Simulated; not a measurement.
## Formation energy and levels of the substitutional impurity Ca_Li in LiF (Fm-3m)

Aim: at which Fermi levels does Ca_Li in LiF (Fm-3m) change its charge? The model is a cell of 54 host atoms with 1 Li taken out and 1 Ca put in.

Main program and level: unnamed code; place-levels on PBEsol runs: charge-transition levels and formation energies with image-charge correction and potential alignment at the atomic sites; PAW set soft_1.

## 1. The structure

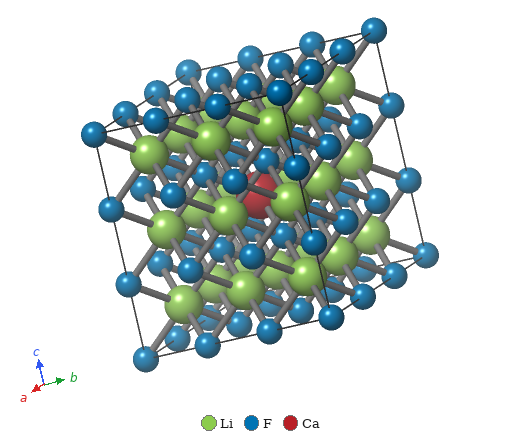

Start, viewed slightly off an axis; lithium green, fluorine blue, calcium red. Bonds to atoms that aren't drawn are left out. Some periodic images of atoms are drawn too.

The cell holds 54 atoms: 26 Li, 27 F and 1 Ca. Cell: a = 8.499 Å, b = 8.499 Å, c = 8.499 Å, α = 60.0°, β = 60.0°, γ = 60.0°. It derives from LiF (space group Fm-3m). Nearest the centre at fractional (0.667, 0.667, 0.333): Ca51 at 0.00 Å, F28 at 2.00 Å, F34 at 2.00 Å, F32 at 2.00 Å, F44 at 2.00 Å, F46 at 2.00 Å, F50 at 2.00 Å, Li13 at 2.83 Å.

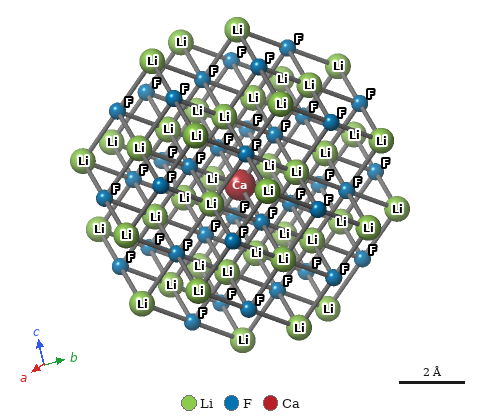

The atoms within 5 Å of the centre.

Known beforehand: the electronic dielectric constant, 2.09, and the static one, 9.46, from a response run on this crystal (DFPT, PBEsol) at that run's own cell.

The cell's shortest repeat is 8.5 Å.

## 2. Charge states

Levels follow from differences of total energies between charge states, each relaxed by itself.

Random displacements of about 0.05 Å break the site symmetry at the start, so that the relaxation can reach a distorted minimum if there is one. Forces are taken at one point at (¼, ¼, ¼). The cell holds 1 electron more than the neutral one, with a uniform background that keeps it neutral on the whole.

The sampling was tested on the host first: at the k-points planned (1x1x1 shifted 0.25 0.25 0.25) its energy lies 0.006 eV an atom from the dense-mesh value, under the bound of 0.02 eV set for this test; that bounds the host's error, not the defect's.

One state's input; the others differ in charge, spin, start and seed, and in occupations where the table says so.

The input, qm1.relax/input.yaml:

```yaml
crystal:
  lattice:
    - [0.0, 6.00988155, 6.00988155]
    - [6.00988155, 0.0, 6.00988155]
    - [6.00988155, 6.00988155, 0.0]
  atoms:
    - { symbol: Li, position: [0.0, 0.0, 0.0] }
    - { symbol: F, position: [0.16666667, 0.16666667, 0.16666667] }
[... 6 atom lines left out ...]
    - { symbol: Li, position: [0.0, 0.33333333, 0.33333333] }
[... 3 atom lines left out ...]
    - { symbol: Li, position: [0.0, 0.66666667, 0.0] }
[... 1 atom line left out ...]
    - { symbol: Li, position: [0.0, 0.66666667, 0.33333333] }
[... 5 atom lines left out ...]
    - { symbol: Li, position: [0.33333333, 0.0, 0.33333333] }
[... 6 atom lines left out ...]
    - { symbol: F, position: [0.5, 0.5, 0.5] }
[... 3 atom lines left out ...]
    - { symbol: F, position: [0.5, 0.83333333, 0.16666667] }
    - { symbol: Li, position: [0.33333333, 0.66666667, 0.33333333] }
    - { symbol: F, position: [0.5, 0.83333333, 0.5] }
    - { symbol: Li, position: [0.33333333, 0.66666667, 0.66666667] }
[... 1 atom line left out ...]
    - { symbol: Li, position: [0.66666667, 0.0, 0.0] }
[... 1 atom line left out ...]
    - { symbol: Li, position: [0.66666667, 0.0, 0.33333333] }
    - { symbol: F, position: [0.83333333, 0.16666667, 0.5] }
[... 3 atom lines left out ...]
    - { symbol: F, position: [0.83333333, 0.5, 0.16666667] }
    - { symbol: Li, position: [0.66666667, 0.33333333, 0.33333333] }
    - { symbol: F, position: [0.83333333, 0.5, 0.5] }
    - { symbol: Li, position: [0.66666667, 0.33333333, 0.66666667] }
[... 1 atom line left out ...]
    - { symbol: Li, position: [0.66666667, 0.66666667, 0.0] }
    - { symbol: F, position: [0.83333333, 0.83333333, 0.16666667] }
    - { symbol: Ca, position: [0.66666667, 0.66666667, 0.33333333] }
[... 1 atom line left out ...]
    - { symbol: Li, position: [0.66666667, 0.66666667, 0.66666667] }
    - { symbol: F, position: [0.83333333, 0.83333333, 0.83333333] }
  host:
    repeats: [3, 3, 3]
    atoms:
      - { symbol: Li, position: [0.0, 0.0, 0.0] }
      - { symbol: F, position: [0.5, 0.5, 0.5] }
total_charge: -1
basis:
  ecutwfc: 420
  xc_grid: 2
hamiltonian:
  xc: pbesol
  pseudopotentials: { kind: paw, paw: { folder: soft_1 }, xc_functional: pbe }
kpoints:
  mp_grid: { grid: [1, 1, 1], shift: [0.25, 0.25, 0.25] }
scf:
  occupations: { method: fixed }
  max_iter: 80
output:
  forces: true
  charged_corrections:
    epsilon: 2.09
    static_epsilon: 9.46
    defect_position: [0.666667, 0.666667, 0.333333]
relax:
  f_tol: 0.02
  max_steps: 80
  random_displacement: { amplitude: 0.05, seed: 8675 }
checkpoint:
  write: "../qm1.relax.run"
  compress: false
  write_wavefunctions: true
  write_every: 100000
```

Run with:

```console
$ dft run input.yaml --threads 4 --pin off --max-ram 7536MiB --backend cpu --events-out ev --progress --plain --runs-dir out
```

The relaxed structure is kept and the sampling changed to a 2×2×2 shifted mesh.

The run of this state that the levels use, under PBEsol:

The input, qm1.point/input.yaml:

```yaml
crystal:
  checkpoint: "../qm1.relax.run"
  host: checkpoint
total_charge: -1
basis:
  ecutwfc: 420
  xc_grid: 2
hamiltonian:
  xc: pbesol
  pseudopotentials: { kind: paw, paw: { folder: soft_1 }, xc_functional: pbe }
kpoints:
  mp_grid: { grid: [2, 2, 2], shift: [0.5, 0.5, 0.5] }
scf:
  occupations: { method: fermi_dirac, width: 0.01 }
  max_iter: 80
output:
  forces: true
  eigenvalues: true
  charged_corrections:
    epsilon: 2.09
    static_epsilon: 9.46
    defect_position: [0.666667, 0.666667, 0.333333]
  eigenstates: { localisation: true }
  populations: true
  band_densities: [{ bands: [v1, v1] }, { bands: [c1, c1] }]
  write_density: true
  write_potential: true
  volumetric_format: npy
checkpoint:
  read: "../qm1.relax.run"
  write: "../qm1.point.run"
  compress: false
  write_wavefunctions: false
  write_every: 100000
```

Relaxations under PBEsol at one point at (¼, ¼, ¼); times on 4 threads of Arm Neoverse V2, shared host:

```csv
charge,moment (μB),occupations,outcome,steps,largest displacement against the far atoms (Å),time
−1,0,fixed,converged,20,0.55,55 s
0,1,fixed,converged,15,0.35,93 s
+1,0,fixed,converged,5,0.14,14 s
```

Single points under PBEsol at a 2×2×2 shifted mesh; times on 4 threads of Arm Neoverse V2, shared host:

```csv
charge,moment (μB),occupations,outcome,time
−1,0,fermi-dirac,converged,23 s
0,1,fermi-dirac,converged,50 s
+1,0,fermi-dirac,converged,24 s
```

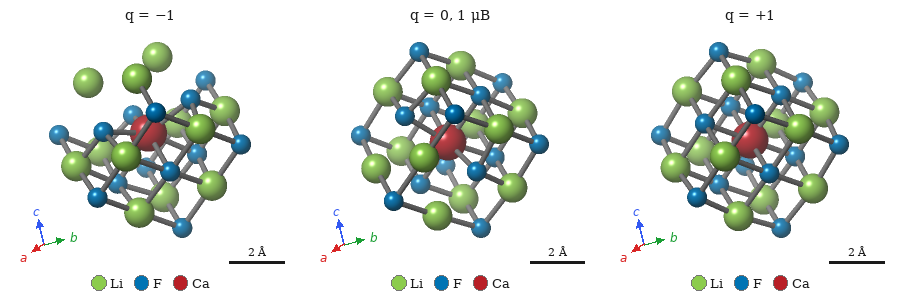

The structures near the centre after relaxation with PBEsol, by charge. Bonds to atoms that aren't drawn are left out.

Distances (Å) from Ca51 to the nearest atoms after relaxation with PBEsol:

```csv
charge,moment (μB),1.,2.,3.,4.,5.,6.
−1,0,F 2.14,F 2.16,F 2.16,F 2.29,F 2.29,F 2.32
0,1,F 2.16,F 2.16,F 2.16,F 2.22,F 2.22,F 2.22
+1,0,F 2.14,F 2.14,F 2.14,F 2.14,F 2.14,F 2.14
```

## 3. Placing the levels, PBEsol

A charged cell interacts with its images and the background, and its potential has another zero than the host's. place-levels removes the first by a point-charge model, screened by the static dielectric constant since the ions have relaxed around the charge, and the second by comparing potentials at atoms far from the defect.

The host is a run of the defect-free crystal in the same cutoffs, grids and k-points, so that basis and sampling errors cancel in part in the differences. The host is run in a cell of 2 atoms on a matching mesh. Its band edges are searched through the zone by a band path, so the gap is smaller than, or equal to, that on the mesh. Chemical potentials are energies per atom of Li (bcc) and Ca (fcc), run with the same functional and cutoff.

The input, levels.point.yaml:

```yaml
host:
  run: host.point.run
states: [qm1.point.run, q0_M1.point.run, qp1.point.run]
geometry_from:
  qm1.point.run: qm1.relax.run
  q0_M1.point.run: q0_M1.relax.run
  qp1.point.run: qp1.relax.run
chemical_potentials:
  Li:
    energy: -202.997011
    dataset: <sha256 of the dataset>
  Ca:
    energy: -1793.732186
    dataset: <sha256 of the dataset>
epsilon: 2.09
static_epsilon: 9.46
vertical:
  - { from: qm1.point.run, to: qm1.point_neutral.run }
  - { from: qp1.point.run, to: qp1.point_neutral.run }
```

Run with:

```console
$ dft place-levels levels.point.yaml -- --threads 4 --pin off --max-ram 7536MiB
```

Numbers of over 12 decimals in the logs are rounded to 6 here.

The log of the run:

```text
[... repeated set-up lines and file paths are left out, and long positions are rounded to six places ...]
(+1/0) 8.588 eV above the valence edge, 0.470 eV under the conduction edge
(0/-1) 9.276 eV above the valence edge, in the conduction band
formation energy of charge +1: -4.499 eV with the Fermi level at the valence edge
formation energy of charge 0: +4.088 eV with the Fermi level at the valence edge
formation energy of charge -1: +13.364 eV with the Fermi level at the valence edge
vertical -1 to 0: no energy, since no alignment is typed
  the change from vertical[0].from (qm1.point.run) to vertical[0].to (qm1.point_neutral.run): by its potential at epsilon 2.09 it stands at 0.597 0.595 0.574, with an rms radius of about 2.3 Å (1.2 1.2 1.5 Å across the planes of the cell's vectors); [...]
vertical +1 to 0: no energy, since no alignment is typed
  the change from vertical[1].from (qp1.point.run) to vertical[1].to (qp1.point_neutral.run): by its potential at epsilon 2.09 it stands at 0.668 0.667 0.333, with an rms radius of about 3.0 Å (1.7 1.7 1.7 Å across the planes of the cell's vectors); [...]
  edges by pbesol, gap 9.057 eV; the host is sampled to repeats of 17.00 Å
  the defect's cells are sampled to repeats of 17.00 Å, like sampling
  charge +1: -28773.3849 eV with its correction of +0.761 eV, at epsilon 9.46, aligned at sites: +0.4702 eV, mean over 21 atomic sites at or beyond 4.25 Å from the defect at [0.6667, 0.6667, 0.3333], with -0.000000 for the charge's moments and without [...]
  charge 0: +0.000 eV for its dipole among its images, +0.000 omitted
  charge -1: -28753.5286 eV with its correction of -0.102 eV, at epsilon 9.46, aligned at sites: +0.3923 eV, mean over 21 atomic sites at or beyond 4.25 Å from the defect at [0.6667, 0.6667, 0.3333], with +0.000000 for the charge's moments and without [...]
  of states[2] (qp1.point.run): it parts from the run at its places by a charge that spreads by about 1.7 Å along one vector (1.2 Å or more is wide), by its potential at epsilon 2.09, taken for that of held ions (one typed too small widens it), where the cell [...]
  of states[1] (q0_M1.point.run): its alignment with the host at atomic sites is doubtful: the cell is too small to show whether the defect's potential has decayed: take a larger one
  of states[0] (qm1.point.run): it parts from the run at its places by a charge that spreads by about 1.5 Å along one vector (1.2 Å or more is wide), by its potential at epsilon 2.09, taken for that of held ions (one typed too small widens it), where the cell [...]
  of vertical[0].from (qm1.point.run): it parts from the run at its places by a charge that spreads by about 1.5 Å along one vector (1.2 Å or more is wide), by its potential at epsilon 2.09, taken for that of held ions (one typed too small widens it), where [...]
  of vertical[1].from (qp1.point.run): it parts from the run at its places by a charge that spreads by about 1.7 Å along one vector (1.2 Å or more is wide), by its potential at epsilon 2.09, taken for that of held ions (one typed too small widens it), where [...]
  of vertical[1].to (qp1.point_neutral.run): its moments are held at its close (magnetization.spin_locking), by a field of 0.151 eV a Bohr magneton, and its energy and levels are of the state that this holds: a run that lets them go can end lower
```

Wall time 0.34 s (4 threads of Arm Neoverse V2, shared host).

Levels between the charges placed, in eV above the valence top:

```csv
,gap (eV),(+1/0),(0/−1)
PBEsol,9.06,8.59,9.28
```

Corrections by state:

```csv
charge,moment (μB),image terms and alignment (eV),band filling (eV),ε used,"over the lowest of its charge, as the program ranks them, band filling apart (eV)"
+1,0.0,0.761,-,9.46,0.000
0,1.0,0.000,-,-,0.000
−1,0.0,-0.102,-,9.46,0.000
```

The charged structures listed were also run neutral, and place-levels reads from each pair, by the potential or the spins, how wide the charge is by which they differ; that can be the carrier of either run.

```csv
charge,rms radius (Å),spread where it is widest against the cell (Å),wide from (Å),reading
+1,3.0,1.74,1.20,wide
−1,2.3,1.54,1.20,wide
```

The neutral runs of these pairs need not share the spin of the lowest neutral state, and very wide values only mean spread over the cell.

From the program's caveats on the states, each cut to its opening words:

- charge +1: it parts from the run at its places by a charge that spreads by about 1.7 Å along one vector (1.2 Å or more is wide), by its potential at epsilon 2.09, taken [...]
- charge +1, 0 (1 μB), −1: its alignment with the host at atomic sites is doubtful: the cell is too small to show whether the defect's potential has decayed: take a larger one
- charge −1: it parts from the run at its places by a charge that spreads by about 1.5 Å along one vector (1.2 Å or more is wide), by its potential at epsilon 2.09, taken [...]

The host's formation energy from the elements is -2.957 eV per atom; it sets how far the chemical potentials can move.

Limit set by the element alone; other compounds of these elements are not counted. Chemical potentials from the elements' reference states: F 0.00 eV, Li -5.91 eV, Ca 0.00 eV. Formation energies (F-rich), with the Fermi level at the valence top and at the conduction bottom (gap 9.06 eV):

```csv
charge,at valence top (eV),at conduction bottom (eV),correction included (eV)
+1,-10.41,-1.36,0.76
0,-1.83,-1.83,0.00
−1,7.45,-1.61,-0.10
```

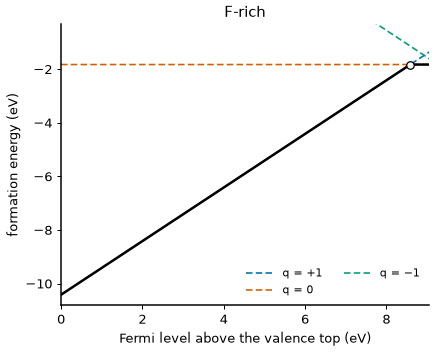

Formation energy against Fermi level; the thick line follows the lowest charge state and circles mark the transition levels.

Limit set by the element alone; other compounds of these elements are not counted. Chemical potentials from the elements' reference states: Li 0.00 eV, F -5.91 eV, Ca 0.00 eV. Formation energies (Li-rich), with the Fermi level at the valence top and at the conduction bottom (gap 9.06 eV):

```csv
charge,at valence top (eV),at conduction bottom (eV),correction included (eV)
+1,-4.50,4.56,0.76
0,4.09,4.09,0.00
−1,13.36,4.31,-0.10
```

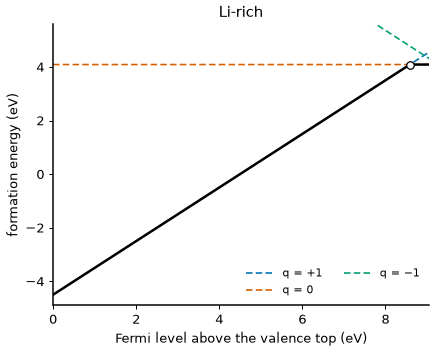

Formation energy against Fermi level; the thick line follows the lowest charge state and circles mark the transition levels.

The charge transition levels (eV, zero at the valence-band top of the host):

```csv
,conduction bottom,valence top
Ca_Li,9.06,0.00
```

```csv
,level,energy (eV)
Ca_Li,(+1/0),8.59
Ca_Li,(0/−1),9.28
```

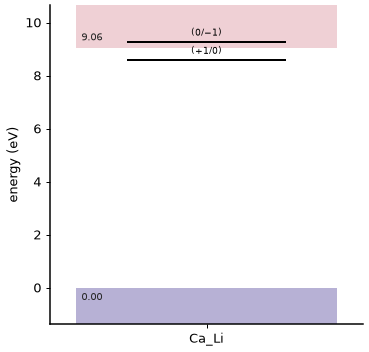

Charge transition levels. Shaded: valence and conduction bands.

## 4. The same at the relaxations' own k-points

The relaxations' own energies give the levels at their sampling, for comparison.

The input, levels.relax_mesh.yaml:

```yaml
host:
  run: host.relax.run
states: [qm1.relax.run, q0_M1.relax.run, qp1.relax.run]
chemical_potentials:
  Li:
    energy: -202.997011
    dataset: <sha256 of the dataset>
  Ca:
    energy: -1793.732186
    dataset: <sha256 of the dataset>
```

Run with:

```console
$ dft place-levels levels.relax_mesh.yaml -- --threads 4 --pin off --max-ram 7536MiB
```

The log of the run:

```text
(+1/0) 8.492 eV above the valence edge, 0.556 eV under the conduction edge
(0/-1) 9.058 eV above the valence edge, in the conduction band
formation energy of charge +1: -4.505 eV with the Fermi level at the valence edge
formation energy of charge 0: +3.987 eV with the Fermi level at the valence edge
formation energy of charge -1: +13.045 eV with the Fermi level at the valence edge
  edges by pbesol, gap 9.049 eV; the host is sampled to repeats of 8.50 Å
[... the lines on each state left out ...]
```

Run time: 0.1 s. Hardware: 4 threads.

Levels between neighbouring charges, in eV above the valence top:

```csv
,gap (eV),(+1/0),(0/−1)
"one point at (¼, ¼, ¼)",9.05,8.49,9.06
a 2×2×2 shifted mesh,9.06,8.59,9.28
```

Going from one point at (¼, ¼, ¼) to a 2×2×2 shifted mesh moves the levels that carry no band-filling term by up to 0.22 eV and formation energies against the elements by up to 0.32 eV.

## 5. Outcome

```json
{"gap of the host": "9.06 eV (PBEsol)", "level (plus 1/0)": "8.59 eV above the valence top", "level (0/minus 1)": "9.28 eV above the valence top, past the conduction bottom", "lowest of the charges placed, just above the valence top (0.02 eV)": "+1", "lowest of the charges placed, just below the conduction bottom (0.02 eV)": "0", "lowest formation energy at mid-gap of the charges run, F-rich": "-5.88 eV", "lowest formation energy at mid-gap of the charges run, Li-rich": "0.03 eV"}
```

Of the charges placed (−1, 0 and +1), the lowest changes at 8.59 eV (+1/0) above the valence top, in a gap of 9.06 eV. (+1/0) lies nearer to a band edge than the share of the finite-size correction in it (0.76 eV), and that correction holds for a localised charge alone. Charges above +1 were not placed, so these runs say nothing of levels that involve them. States placed: +1 at 0 μB; 0 at 1 μB; −1 at 0 μB. Other spin states or structures, where not listed, weren't placed. Ca is taken at its element; compounds, which aren't counted here, bound the chemical potentials and would shift these formation energies. The lowest formation energy (F-rich) is negative across the gap, so the defect would form by itself: these chemical potentials lie beyond what competing compounds allow, or the host is unstable against it. Going from one point at (¼, ¼, ¼) to a 2×2×2 shifted mesh moves the levels that carry no band-filling term by up to 0.22 eV and formation energies against the elements by up to 0.32 eV. The program doubts the alignment of potentials for at least one state, a sign that the cell is small. What this leaves open: the images are only 8.5 Å apart; PBEsol makes the gap too small and tends to spread out bound carriers; where a gas molecule sets a chemical potential or the host's formation energy, its binding is uncorrected; force components of up to 0.13 eV/Å remain in a run at the final settings.

[Logs are printed without paths, hosts, clocks, repeated set-up lines and the standing remarks that a program may print on its own settings, such as how far it seeks lower states.]

[Hosts, paths, dates, database ids (printed as entryN), source tags and the programs' standing remarks are cut or masked in the printed files.]

[Where a table of states has a column of steps, it counts the stored structures, which are thinned; the runs took as many ionic steps or more.]

[A defect's name tells the site on which it was built; relaxed atoms can leave that site.]

[For some hosts the program warned that the k-mesh of the response run may be too coarse for force constants and the static dielectric constant; such warnings are not shown here.]
